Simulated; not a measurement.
# Formation energy of V_F in ScOF

An F vacancy (V_F) in ScOF (P2₁/c), in a supercell of 144 atoms. The total energies were computed with PBEsol. Formation energies are given with chemical potentials of the pure elements. For F this is the F-rich limit, where the defect costs the most; other conditions shift all charge states alike. The solid line is the lowest formation energy, dotted lines continue each charge state, and the slope is the charge.

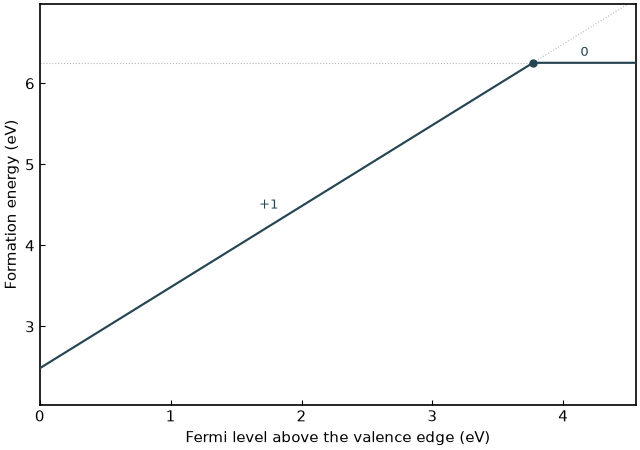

**Which charge state is the lowest with the Fermi level 1.8 eV above the valence edge, and what does the defect cost there?** +1, at 4.28 eV.

**Where is the level ε(+1/0)?** 3.77 eV above the valence edge, which is 0.79 eV below the conduction edge.

**Does it act as a donor or an acceptor when the Fermi level is in the middle of the gap?** As a donor: it is positively charged.

Charge states from +1 to 0 were run. The corrections for finite cell size reach 0.07 eV. The gap of 4.55 eV is that of PBEsol, which is as a rule too small; with a hybrid functional levels can move by an eV or more too. The host's structure is taken as given; whether ScOF has it at room conditions isn't tested.

Measured cost of this study's runs, whether or not they are used above, all on 4 threads of Arm Neoverse V1, shared host:

| run | level | formula | atoms | charge | k-mesh | cutoff | runs | wall time |
| --- | --- | --- | --- | --- | --- | --- | --- | --- |
| SCF | PBEsol | ScOF | 12 | 0 | 6×6×6 | 420 eV | 1 | 9.7 s |
| SCF | PBEsol | ScOF | 144 | 0 | 1×1×1 | 420 eV | 1 | 36 s |
| relaxation of atoms | PBEsol | ScOF | 144 | 0 | 1×1×1 | 420 eV | 2 | 63 s to 2.7 min each |
| relaxation of atoms | PBEsol | Sc48O48F47 | 143 | +1 | 1×1×1 | 420 eV | 1 | 3.4 min |
| relaxation of atoms | PBEsol, spin-polarised | Sc48O48F47 | 143 | 0 | 1×1×1 | 420 eV | 1 | 7.8 min |
| relaxation of atoms | PBEsol | ScOF | 36 | 0 | 1×2×2 | 420 eV | 1 | 14 s |
| SCF, from a saved state | PBEsol | Sc48O48F47 | 143 | +1 | 1×1×1 | 420 eV | 1 | 43 s |
| SCF, from a saved state | PBEsol, spin-polarised | Sc48O48F47 | 143 | 0 | 1×1×1 | 420 eV | 1 | 2.5 min |
| SCF and fields at the nuclei, from a saved state | PBEsol, spin-polarised | Sc48O48F47 | 143 | 0 | 1×1×1 | 420 eV | 1 | 1.7 min |
| SCF | PBEsol | ScOF | 36 | 0 | 1×2×2 | 420 eV | 1 | 10 s |
| SCF and bands | PBEsol | ScOF | 12 | 0 | 6×6×6 | 420 eV | 1 | 35 s |
| place-levels (post-processing) | PBEsol | Sc48O48F47 | 143 | 0 | – | – | 1 | 0.36 s |

Each time is that of one step. Some steps read the files of earlier runs, which need not all be listed here.
